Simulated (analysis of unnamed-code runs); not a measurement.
# Aligning the potential for V_F in NaF, charge −1

An F vacancy in NaF (Fm3̄m), in a supercell of 54 atoms by PBEsol. The plot shows how the electrostatic potential at each atom differs from that in the perfect host once the defect carries the charge −1, beside the potential of a point charge in the host's dielectric, repeated with the cell.

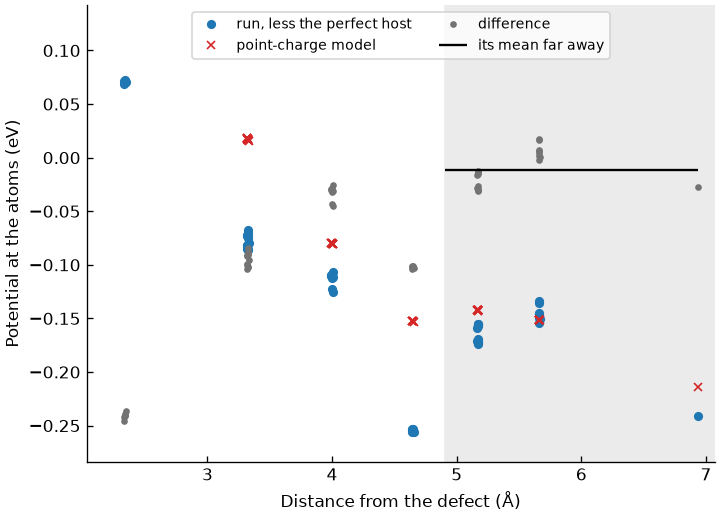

Near the defect the model needn't fit, since the charge is spread out and the atoms there have moved; far away the two should differ by a constant alone. The shaded range begins at 4.9 Å, the radius of the largest sphere that fits into the cell around the defect. Over the 21 atoms there the difference averages −0.011 eV, with a spread of 0.016 eV. The correction to the formation energy is the model's energy plus the charge times that shift: 0.450 + (−1) × (−0.011) = 0.461 eV. The marks of six atoms near the defect lie partly outside the plot.

Values given without a source come from calculations.

Wall times in the study that this comes from, which may hold more runs than are used here (relaxation of atoms, Na27F26, 53 atoms, k-mesh 1×1×1, cutoff 420 eV), all on 4 threads of Arm Neoverse N1, shared host:

| level | charge | wall time |
| --- | --- | --- |
| PBEsol | -1 | 54 s |
| PBEsol, spin-polarised | 0 | 1.8 min |
| PBEsol | +1 | 54 s |
